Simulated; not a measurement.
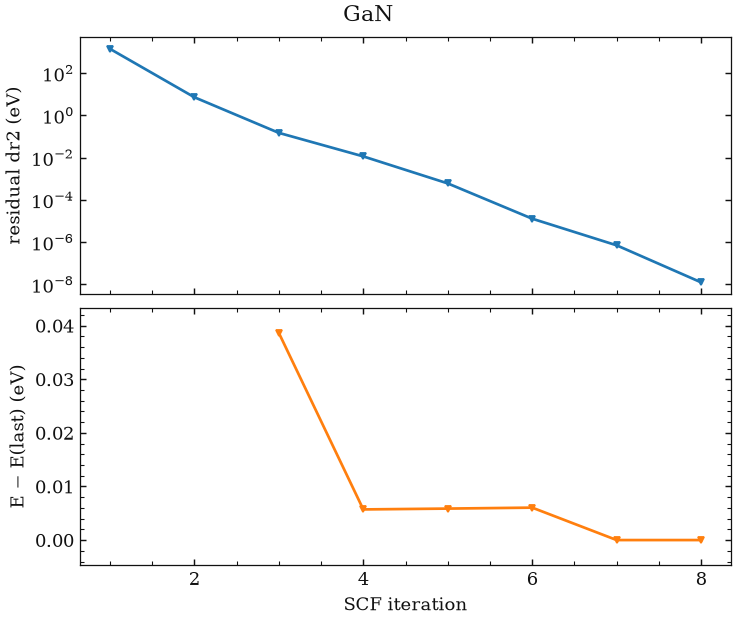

The plot shows the SCF iterations of a calculation: density residual dr2, Harris–Foulkes energy less its last value. The starting density is a sum of atomic densities corrected by a trained network. The first two energies lie far off the scale and aren't drawn.

GaN (4 atoms in the cell), run with an electronic-structure code.

```
crystal:
  lattice:
    - [3.2183708227, 0.0, 0.0]
    - [-1.6091854114, 2.7871908913, 0.0]
    - [0.0, 0.0, 5.2431684705]
  atoms:
    - { symbol: Ga, position: [0.6666666667, 0.3333333333, 0.4991348691] }
    - { symbol: Ga, position: [0.3333333333, 0.6666666667, 0.9991348691] }
    - { symbol: "N", position: [0.6666666667, 0.3333333333, 0.8758651309] }
    - { symbol: "N", position: [0.3333333333, 0.6666666667, 0.3758651309] }
basis:
  ecutwfc: "50 eV"
kpoints:
  mp_grid: { grid: [12, 12, 6] }
hamiltonian:
  xc: pbe
scf:
  occupations: { method: gaussian, width: 0.02 }
  max_iter: 80
output:
  forces: true
  eigenvalues: true
  stress: true
```

Launched with:
```bash
dft run input.yaml --threads 8 --pin off --max-ram 20480MiB --backend cpu --events-out ev --progress --plain --runs-dir out
```

Q: Was self-consistency reached?

A: The run converged; it took 8 iterations. The residual falls at every step.

Q: What is the residual at the start and at the end?

A: It starts near 10³ and ends near 10⁻⁸ eV.

Q: Is anything amiss with this input?

A: The input holds a fault (a cutoff far too low). The SCF closed all the same, which doesn't make the results meaningful for the real system.

Time and hardware: the run behind this (4 atoms in its input) took 0.93 s (wall time) on 8 threads of Intel Xeon at 2.5 GHz (Skylake/Cascade Lake), with a peak memory of 0.31 GiB. The host was shared with other jobs. The program was a development build.
